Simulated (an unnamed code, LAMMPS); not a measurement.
**Charge trapping in glassy 81SiO2-7Na2O-7CaO-4ZnO (mol %) (78 atoms)**

Aim: add and remove one electron in glassy 81SiO2-7Na2O-7CaO-4ZnO (mol %) (78 atoms), with atoms held and relaxed, and read trapping energy and localisation.

Program: the unnamed code. Level of theory: Kohn-Sham DFT, RPBE, PAW (set soft_2), plane waves. Results are calculated unless marked as measured.

## (1) Starting point

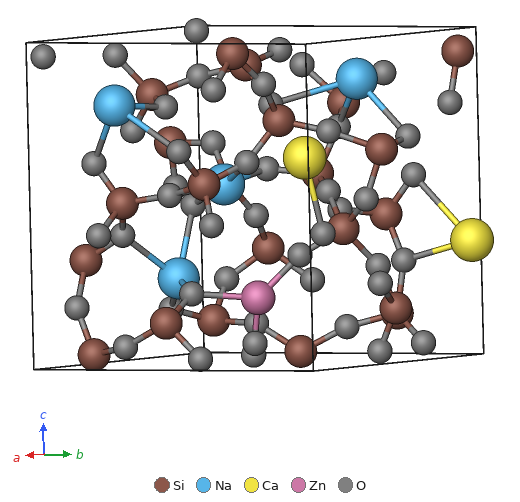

The starting structure, seen slightly off an axis (silicon brown, sodium blue, calcium yellow, zinc pink, oxygen grey). Bonds to atoms that aren't drawn are left out. Some periodic images of atoms are drawn too.

The cell holds 78 atoms: 22 Si, 4 Na, 2 Ca, 1 Zn and 49 O. Cell: a = 10.123 Å, b = 10.123 Å, c = 10.123 Å, α = 90.0°, β = 90.0°, γ = 90.0°. 78 atoms (22 Si, 4 Na, 2 Ca, 1 Zn, 49 O) placed at random at 2.4 g/cm³, melted at 4000 K for 10 ps at fixed volume with the Morse and Coulomb pair potential with partial charges (Pedone, Malavasi, Menziani, Cormack and Segre, J. Phys. Chem. B 110, 11780 (2006)). Quenched from 4000 K to 300 K at 1000 K/ps and fixed volume, held 10 ps at zero pressure.

What the set-up can't give: The quench rate of 1000 K/ps far exceeds what a furnace or splat quench reaches, so expect more defects and frozen-in strain than in a real sample. The starting topology of bonds comes from the classical model, and needn't be the one that DFT or experiment would give. The Brillouin zone is sampled at Γ only, in a cell whose shortest periodic width is 10 Å.

## (2) Single point at the start

The forces at the start show how far the geometry lies from a minimum of this functional.

Contents of input.yaml:

```yaml
crystal:
  lattice:
    - [10.12295, 0.0, 0.0]
    - [0.0, 10.12295, 0.0]
    - [0.0, 0.0, 10.12295]
  atoms:
    - { symbol: Si, position: [0.04041, 0.68723, 0.4287] }
    - { symbol: Si, position: [0.21621, 0.47794, 0.01662] }
    - { symbol: Si, position: [0.2921, 0.59967, 0.56613] }
    - { symbol: Si, position: [0.08277, 0.74507, 0.12786] }
    - { symbol: Si, position: [0.0775, 0.28546, 0.32426] }
    - { symbol: Si, position: [0.87443, 0.6614, 0.96301] }
    - { symbol: Si, position: [0.84567, 0.53076, 0.56033] }
    - { symbol: Si, position: [0.07499, 0.56604, 0.77112] }
    - { symbol: Si, position: [0.71809, 0.02371, 0.31944] }
    - { symbol: Si, position: [0.82935, 0.1127, 0.03752] }
    - { symbol: Si, position: [0.4411, 0.95951, 0.16288] }
    - { symbol: Si, position: [0.24255, 0.18484, 0.11187] }
    - { symbol: Si, position: [0.30872, 0.28818, 0.53868] }
    - { symbol: Si, position: [0.09643, 0.99199, 0.93094] }
    - { symbol: Si, position: [0.48434, 0.80398, 0.40711] }
    - { symbol: Si, position: [0.82648, 0.22532, 0.50053] }
    - { symbol: Si, position: [0.88222, 0.40564, 0.1375] }
    - { symbol: Si, position: [0.49892, 0.47712, 0.90757] }
    - { symbol: Si, position: [0.22349, 0.03387, 0.65369] }
    - { symbol: Si, position: [0.62709, 0.21913, 0.82279] }
    - { symbol: Si, position: [0.52154, 0.9709, 0.65295] }
    - { symbol: Si, position: [0.64477, 0.68131, 0.74597] }
    - { symbol: Na, position: [0.57396, 0.43645, 0.54627] }
    - { symbol: Na, position: [0.53948, 0.24507, 0.25606] }
    - { symbol: Na, position: [0.9473, 0.27869, 0.80616] }
    - { symbol: Na, position: [0.3516, 0.78439, 0.85879] }
    - { symbol: Ca, position: [0.02391, 0.98288, 0.3492] }
    - { symbol: Ca, position: [0.87192, 0.90928, 0.64523] }
    - { symbol: Zn, position: [0.63445, 0.58516, 0.20306] }
    - { symbol: O, position: [0.21308, 0.62909, 0.70469] }
    - { symbol: O, position: [0.87418, 0.52009, 0.02751] }
    - { symbol: O, position: [0.15938, 0.61038, 0.08985] }
    - { symbol: O, position: [0.71647, 0.15599, 0.39685] }
    - { symbol: O, position: [0.96087, 0.21942, 0.40857] }
    - { symbol: O, position: [0.01112, 0.40051, 0.22449] }
    - { symbol: O, position: [0.53509, 0.91984, 0.50116] }
    - { symbol: O, position: [0.24782, 0.20077, 0.6549] }
    - { symbol: O, position: [0.81102, 0.93121, 0.40986] }
    - { symbol: O, position: [0.51146, 0.31702, 0.87353] }
    - { symbol: O, position: [0.43063, 0.23621, 0.47554] }
    - { symbol: O, position: [0.25301, 0.34431, 0.10383] }
    - { symbol: O, position: [0.8082, 0.38353, 0.52449] }
    - { symbol: O, position: [0.59718, 0.82938, 0.71226] }
    - { symbol: O, position: [0.57591, 0.11551, 0.70928] }
    - { symbol: O, position: [0.06224, 0.76013, 0.28869] }
    - { symbol: O, position: [0.92448, 0.74756, 0.07939] }
    - { symbol: O, position: [0.34485, 0.4511, 0.5819] }
    - { symbol: O, position: [0.11892, 0.44766, 0.88841] }
    - { symbol: O, position: [0.37169, 0.97445, 0.68546] }
    - { symbol: O, position: [0.81988, 0.04947, 0.17953] }
    - { symbol: O, position: [0.18023, 0.10995, 0.99381] }
    - { symbol: O, position: [0.13758, 0.86973, 0.04055] }
    - { symbol: O, position: [0.91592, 0.59682, 0.43873] }
    - { symbol: O, position: [0.58577, 0.53474, 0.02513] }
    - { symbol: O, position: [0.75659, 0.69759, 0.86278] }
    - { symbol: O, position: [0.00279, 0.66816, 0.8587] }
    - { symbol: O, position: [0.37726, 0.11628, 0.15339] }
    - { symbol: O, position: [0.17005, 0.01575, 0.51609] }
    - { symbol: O, position: [0.43463, 0.89441, 0.03124] }
    - { symbol: O, position: [0.85322, 0.1432, 0.62315] }
    - { symbol: O, position: [0.72524, 0.6121, 0.62187] }
    - { symbol: O, position: [0.88983, 0.26244, 0.06403] }
    - { symbol: O, position: [0.19184, 0.3151, 0.43044] }
    - { symbol: O, position: [0.13658, 0.17004, 0.23295] }
    - { symbol: O, position: [0.9438, 0.0258, 0.95419] }
    - { symbol: O, position: [0.73716, 0.33323, 0.79126] }
    - { symbol: O, position: [0.7524, 0.42031, 0.22058] }
    - { symbol: O, position: [0.40344, 0.70412, 0.51755] }
    - { symbol: O, position: [0.57959, 0.7053, 0.33174] }
    - { symbol: O, position: [0.97095, 0.51947, 0.66764] }
    - { symbol: O, position: [0.17768, 0.60693, 0.44869] }
    - { symbol: O, position: [0.38132, 0.86305, 0.2896] }
    - { symbol: O, position: [0.12888, 0.97964, 0.7757] }
    - { symbol: O, position: [0.53532, 0.58696, 0.78917] }
    - { symbol: O, position: [0.34934, 0.50946, 0.94638] }
    - { symbol: O, position: [0.69946, 0.13463, 0.94676] }
    - { symbol: O, position: [0.02606, 0.77997, 0.54812] }
    - { symbol: O, position: [0.58126, 0.99114, 0.24614] }
kpoints:
  mp_grid: { grid: [1, 1, 1] }
hamiltonian:
  xc: rpbe
scf:
  occupations: { method: fixed }
output:
  forces: true
```

Started as:

```console
dft run input.yaml --threads 4 --pin off --max-ram 8192MiB --backend cpu --events-out ev --progress --plain --runs-dir out
```

Numbers of over 12 decimals in the logs are rounded to 6 here.

The program printed:

```text
Engine: dft, x86_64-unknown-linux-gnu
Pseudopotentials: kind: paw
Pseudopotential: Si, paw, valence charge 4, recommended cutoff 420 eV (normal), Si.paw
Pseudopotential: Na, paw, valence charge 9, recommended cutoff 420 eV (normal), Na.paw
Pseudopotential: Ca, paw, valence charge 10, recommended cutoff 420 eV (normal), Ca.paw
Pseudopotential: Zn, paw, valence charge 12, recommended cutoff 420 eV (normal), Zn.paw
Pseudopotential: O, paw, valence charge 6, recommended cutoff 420 eV (normal), O.paw
[... 5 lines on functional and potentials left out ...]
Crystal: 78 atoms, lattice volume = 1037.340 Å³
Basis set: ecut = 420 eV, 20341 PW (Γ), exchange–correlation on 144×144×144 points (8 copies of the dense FFT grid, shifted against one another)
Bands: 303, of which v1, the nominal top of the filled ones, is band 225 counted from 1 (224 counted from 0)
Symmetry: 1 space group operations
Space group: P1 (ITA 1), of the structure as read, at distance tolerance 1.0e-4 Å
k-points: 1
[... 16 lines on functional and potentials left out ...]
Initial density: superposition of atomic densities (neutral atoms: chi_scale 0, normalization atom), corrected by the library's trained network
Initial wavefunctions: pseudopotential atomic-orbital guess
Functional: x = rpbe, c = pbe(β = 0.066725)
SCF iter   1: F=—  HF=-54941.178603 eV  |F-HF|=—  |Δ(HF+E_count)|=         —  Δρ=4.64e-3  dr2=2.89e-1  ethr=1.77e-3  ⟨swp⟩=5.0  Hψ=1089  notcnv=0  defer=76
preconditioner: auto → Resta (q_TF=auto, 2.374 Å⁻¹)  ε∞=3.0  [insulator: Δε(μ)=2.837 eV  Ē_g=17.034 eV  n_scr=250 (ndim 8)  ℏωp=24.1 eV  f_vac=0.140  ε∞_Penn≈3.0]
SCF iter   2: F=—  HF=-54941.134072 eV  |F-HF|=—  |Δ(HF+E_count)|=   4.45e-2  Δρ=2.46e-3  dr2=5.38e-2  ethr=6.43e-5  ⟨swp⟩=2.0  Hψ=471  notcnv=0  defer=76
SCF iter   3: F=—  HF=-54941.132761 eV  |F-HF|=—  |Δ(HF+E_count)|=   1.31e-3  Δρ=1.05e-3  dr2=1.69e-2  ethr=1.20e-5  ⟨swp⟩=3.0  Hψ=390  notcnv=0  defer=65
automatic band count: iteration 3 solves 292 bands in place of 303: the levels show a gap, and the empty bands left out lie too high to hold charge; the band table lists the bands solved (type scf.n_extra_bands for more)
SCF iter   4: F=—  HF=-54941.132539 eV  |F-HF|=—  |Δ(HF+E_count)|=   2.22e-4  Δρ=4.34e-4  dr2=1.83e-3  ethr=3.75e-6  ⟨swp⟩=3.0  Hψ=389  notcnv=0  defer=65
SCF iter   5: F=—  HF=-54941.132616 eV  |F-HF|=—  |Δ(HF+E_count)|=   7.69e-5  Δρ=1.72e-4  dr2=3.07e-4  ethr=4.07e-7  ⟨swp⟩=2.0  Hψ=455  notcnv=0  defer=65
SCF iter   6: F=—  HF=-54941.132783 eV  |F-HF|=—  |Δ(HF+E_count)|=   1.67e-4  Δρ=9.70e-5  dr2=6.91e-5  ethr=6.83e-8  ⟨swp⟩=2.0  Hψ=443  notcnv=0  defer=65
SCF iter   7: F=—  HF=-54941.133953 eV  |F-HF|=—  |Δ(HF+E_count)|=   1.17e-3  Δρ=2.52e-5  dr2=5.86e-6  ethr=1.54e-8  ⟨swp⟩=2.0  Hψ=458  notcnv=0  defer=65
SCF iter   8: F=—  HF=-54941.133959 eV  |F-HF|=—  |Δ(HF+E_count)|=   5.98e-6  Δρ=1.11e-5  dr2=1.13e-6  ethr=1.30e-9  ⟨swp⟩=2.0  Hψ=451  notcnv=0  defer=65
SCF iter   9: F=—  HF=-54941.133961 eV  |F-HF|=—  |Δ(HF+E_count)|=   1.53e-6  Δρ=5.18e-6  dr2=2.43e-7  ethr=2.51e-10  ⟨swp⟩=2.0  Hψ=451  notcnv=0  defer=65
SCF iter  10: F=-54941.133961 eV  HF=-54941.133961 eV  |F-HF|=2.45e-8  |Δ(HF+E_count)|=   1.39e-7  Δρ=1.57e-6  dr2=2.47e-8  ethr=2.22e-11  ⟨swp⟩=5.0  Hψ=906  notcnv=0
SCF 1 converged in 10 iterations: F = -54941.133961 eV  dr2 = 2.47e-8
  greatest PAW one-centre occupation: 0.999 electrons in one spin orbital (limit 2), on the Na atom at site 25 (counted from 0), in its partial waves of l = 0
SCF converged after 10 iterations
Free energy (F): -54941.133961 eV
Harris-Foulkes:  -54941.133961 eV  (|F-HF|=2.45e-8)
Internal energy: -54941.133961 eV  (E = F + TS)
E sigma→0 (E₀):  -54941.133961 eV
Fermi energy:    5.179961 eV
--- Per-component energies (eV) ---
  E_band       = -2596.411265
  E_kinetic    = 10945.657272
  E_local      = -33616.334375  (includes V_loc(G=0)·N_el)
  E_nonlocal   = 4037.964984
  E_hartree    = 12431.342001
  E_xc         = -5472.033360
  E_vxc        = -6310.258414  (∫ρ·V_xc dr)
  E_paw        = -23830.242501  (= ΣΔE_a)
  E_vpaw       = -2516.254182  (= ΣTr[D̂ρ^β])
  E_aug_tail   = 0.123831  (compensation charges beyond the density's cutoff)
  E_ewald      = -19435.783467
  E_core_change = -1.828345  (= ΣΔE_core)
  E_smearing   = -0.000000  (= −TS)
  E_closure    = 0.000000  (closes the sum)
  Σ components = -54941.133961   (vs F -54941.133961, Δ=0.00e0)
--- Forces (eV/Å), atoms counted from 1 ---
  atom   1  Si     2.85891131    -0.47880401     1.31740953
  atom   2  Si    -1.28097680    -1.02620145    -0.32771723
  atom   3  Si    -1.73001455     0.17326243    -2.17614236
  atom   4  Si    -1.33196030    -0.25278086    -0.71924802
  atom   5  Si     0.01514172     1.94461912     0.96801411
  atom   6  Si     0.49984080    -1.65772405    -2.88694639
  atom   7  Si     2.41543327    -0.76123833     1.63354885
  atom   8  Si     3.36428248    -1.29932061     0.50053392
  atom   9  Si     2.05093603    -2.70766929    -1.96003922
  atom  10  Si     0.24425439     2.02137826    -0.88271868
  atom  11  Si    -0.00550948     0.43143962     4.46509433
  atom  12  Si     0.15948738     0.95744671     1.84844345
  atom  13  Si    -2.53655935     2.61067562     0.16842017
  atom  14  Si     0.57864081    -0.77257178     2.42579527
[...]
atom  77  O     -1.18313254     3.31068594     2.07478846
  atom  78  O      0.35386860     0.69510189    -0.52574459
  max |Σ_I F_I| component: 6.20e-5 eV/Å
```

Run time: 7.2 s. Hardware: 4 threads of Intel Xeon Platinum 8488C (Sapphire Rapids), shared host; peak memory 1.3 GiB; 23 s of CPU time.

The r.m.s. force at the start is 1.5 eV/Å.

## (3) Relaxation

The atoms are relaxed in the fixed cell, aiming at the force tolerance of the input.

Contents of input.yaml:

```yaml
crystal:
  lattice:
    - [10.12295, 0.0, 0.0]
    - [0.0, 10.12295, 0.0]
    - [0.0, 0.0, 10.12295]
  atoms:
    [... the 78 atom lines of step 2 ...]
kpoints:
  mp_grid: { grid: [1, 1, 1] }
hamiltonian:
  xc: rpbe
scf:
  occupations: { method: fixed }
output:
  forces: true
relax:
  f_tol: 0.05
  max_steps: 120
```

The program printed:

```text
[...]
Crystal: 78 atoms, lattice volume = 1037.340 Å³
Basis set: ecut = 420 eV, 20341 PW (Γ), exchange–correlation on 144×144×144 points (8 copies of the dense FFT grid, shifted against one another)
Bands: 303, of which v1, the nominal top of the filled ones, is band 225 counted from 1 (224 counted from 0)
Symmetry: 1 space group operations
[...]
k-points: 1
[...]
SCF iter   1: F=—  HF=-54941.178610 eV  |F-HF|=—  |Δ(HF+E_count)|=         —  Δρ=4.64e-3  dr2=2.89e-1  ethr=1.77e-3  ⟨swp⟩=5.0  Hψ=1089  notcnv=0  defer=76
[...]
SCF iter   7: F=-54941.133958 eV  HF=-54941.133953 eV  |F-HF|=4.26e-6  |Δ(HF+E_count)|=   4.17e-6  Δρ=2.46e-5  dr2=5.76e-6  ethr=1.39e-8  ⟨swp⟩=4.0  Hψ=865  notcnv=0
SCF 1 converged in 7 iterations: F = -54941.133958 eV  dr2 = 5.76e-6
[...]
relax step   1: F+E_penalty+E_count = -54941.13395751 eV  Δ(F+E_penalty+E_count) = +0.000e0 eV  max|allowed force component| = 4.928e0 eV/Å  Δτ_max = 0.0000 Å  (7 SCF iters, dr2 threshold 6.25e-5 eV, accepted)
[... from here on, the SCF cycles and remarks between the steps are left out ...]
relax step   2: F+E_penalty+E_count = -54945.12750002 eV  Δ(F+E_penalty+E_count) = -3.994e0 eV  max|allowed force component| = 2.712e0 eV/Å  Δτ_max = 0.1956 Å  (7 SCF iters, dr2 threshold 1.00e-4 eV, accepted)
relax step   3: F+E_penalty+E_count = -54947.98400068 eV  Δ(F+E_penalty+E_count) = -2.857e0 eV  max|allowed force component| = 8.085e-1 eV/Å  Δτ_max = 0.1968 Å  (7 SCF iters, dr2 threshold 1.00e-4 eV, accepted)
relax step   4: F+E_penalty+E_count = -54948.53017968 eV  Δ(F+E_penalty+E_count) = -5.462e-1 eV  max|allowed force component| = 5.115e-1 eV/Å  Δτ_max = 0.1949 Å  (6 SCF iters, dr2 threshold 5.81e-5 eV, accepted)
relax step   5: F+E_penalty+E_count = -54948.80934946 eV  Δ(F+E_penalty+E_count) = -2.792e-1 eV  max|allowed force component| = 3.479e-1 eV/Å  Δτ_max = 0.1950 Å  (7 SCF iters, dr2 threshold 2.32e-5 eV, accepted)
relax step   6: F+E_penalty+E_count = -54948.96603021 eV  Δ(F+E_penalty+E_count) = -1.567e-1 eV  max|allowed force component| = 4.109e-1 eV/Å  Δτ_max = 0.2000 Å  (6 SCF iters, dr2 threshold 4.84e-5 eV, accepted)
relax step   7: F+E_penalty+E_count = -54949.05027076 eV  Δ(F+E_penalty+E_count) = -8.424e-2 eV  max|allowed force component| = 2.098e-1 eV/Å  Δτ_max = 0.1216 Å  (6 SCF iters, dr2 threshold 7.82e-5 eV, accepted)
relax step   8: F+E_penalty+E_count = -54949.10317680 eV  Δ(F+E_penalty+E_count) = -5.291e-2 eV  max|allowed force component| = 1.758e-1 eV/Å  Δτ_max = 0.0694 Å  (6 SCF iters, dr2 threshold 1.15e-5 eV, accepted)
relax step   9: F+E_penalty+E_count = -54949.14583824 eV  Δ(F+E_penalty+E_count) = -4.266e-2 eV  max|allowed force component| = 1.351e-1 eV/Å  Δτ_max = 0.0946 Å  (7 SCF iters, dr2 threshold 8.06e-6 eV, accepted)
relax step  10: F+E_penalty+E_count = -54949.16683662 eV  Δ(F+E_penalty+E_count) = -2.100e-2 eV  max|allowed force component| = 1.361e-1 eV/Å  Δτ_max = 0.0788 Å  (6 SCF iters, dr2 threshold 1.08e-5 eV, accepted)
relax step  11: F+E_penalty+E_count = -54949.18308075 eV  Δ(F+E_penalty+E_count) = -1.624e-2 eV  max|allowed force component| = 1.852e-1 eV/Å  Δτ_max = 0.2000 Å  (7 SCF iters, dr2 threshold 1.09e-5 eV, accepted)
relax step  12: F+E_penalty+E_count = -54949.20331166 eV  Δ(F+E_penalty+E_count) = -2.023e-2 eV  max|allowed force component| = 1.001e-1 eV/Å  Δτ_max = 0.0526 Å  (5 SCF iters, dr2 threshold 3.43e-5 eV, accepted)
relax step  13: F+E_penalty+E_count = -54949.21074189 eV  Δ(F+E_penalty+E_count) = -7.430e-3 eV  max|allowed force component| = 7.531e-2 eV/Å  Δτ_max = 0.0202 Å  (6 SCF iters, dr2 threshold 2.92e-6 eV, accepted)
relax step  14: F+E_penalty+E_count = -54949.20785167 eV  Δ(F+E_penalty+E_count) = +2.890e-3 eV  max|allowed force component| = 2.735e-1 eV/Å  Δτ_max = 0.1525 Å  (10 SCF iters, rejected (line search))
relax step  15: F+E_penalty+E_count = -54949.22272674 eV  Δ(F+E_penalty+E_count) = -1.198e-2 eV  max|allowed force component| = 4.904e-2 eV/Å  Δτ_max = 0.0740 Å  (9 SCF iters, accepted)
relax step  16: F+E_penalty+E_count = -54949.23121931 eV  Δ(F+E_penalty+E_count) = -8.493e-3 eV  max|allowed force component| = 8.437e-2 eV/Å  Δτ_max = 0.0975 Å  (9 SCF iters, accepted)
relax step  17: F+E_penalty+E_count = -54949.23430274 eV  Δ(F+E_penalty+E_count) = -3.083e-3 eV  max|allowed force component| = 7.879e-2 eV/Å  Δτ_max = 0.0727 Å  (7 SCF iters, dr2 threshold 3.02e-6 eV, accepted)
relax step  18: F+E_penalty+E_count = -54949.23725758 eV  Δ(F+E_penalty+E_count) = -2.955e-3 eV  max|allowed force component| = 4.938e-2 eV/Å  Δτ_max = 0.0187 Å  (5 SCF iters, dr2 threshold 5.41e-6 eV, accepted)
relax step  19: F+E_penalty+E_count = -54949.23725816 eV  Δ(F+E_penalty+E_count) = -5.815e-7 eV  max|allowed force component| = 4.946e-2 eV/Å  Δτ_max = 0.0000 Å  (4 SCF iters, accepted)
SCF converged after 4 iterations
Free energy (F): -54949.237258 eV
[...]
Internal energy: -54949.237258 eV  (E = F + TS)
E sigma→0 (E₀):  -54949.237258 eV
Fermi energy:    4.357597 eV
[...]
Σ components = -54949.237258   (vs F -54949.237258, Δ=0.00e0)
--- Forces (eV/Å), atoms counted from 1 ---
  atom   1  Si    -0.00096356     0.00619092     0.00558172
  atom   2  Si    -0.01992177    -0.00291010     0.00772488
  atom   3  Si     0.00982490     0.01032589     0.00120598
  atom   4  Si     0.00043255     0.00861157     0.01316260
[...]
atom  78  O      0.00017717     0.00954141    -0.00149114
  max |Σ_I F_I| component: 5.76e-5 eV/Å
--- Relaxed structure (19 steps of the walk, 18 accepted, 0 SCFs on fresh bases) ---
  F+E_penalty+E_count = -54949.23725816 eV   max|allowed force component| = 4.946e-2 eV/Å
  atoms:
    - { symbol: Si, position: [0.039973, 0.701634, 0.419953] }
    - { symbol: Si, position: [0.222179, 0.483766, -0.00386166] }
    - { symbol: Si, position: [0.275788, 0.604582, 0.560614] }
    - { symbol: Si, position: [0.082089, 0.751685, 0.111801] }
[...]
- { symbol: O, position: [0.593048, 1.005382, 0.239951] }
```

Elapsed: 77 s, on 4 threads; peak memory 1.3 GiB; 4.6 min of CPU time.

The relaxation converged after 19 steps, 8.10 eV below its start, with a largest force component of 0.049 eV/Å.

(Continued in part 2 of 4.)

[Logs are printed without paths, hosts, clocks, repeated set-up lines and the standing remarks that a program may print on its own settings, such as how far it seeks lower states.]

[Hosts, paths, dates, database ids (printed as entryN), source tags and the programs' standing remarks are cut or masked in the printed files.]
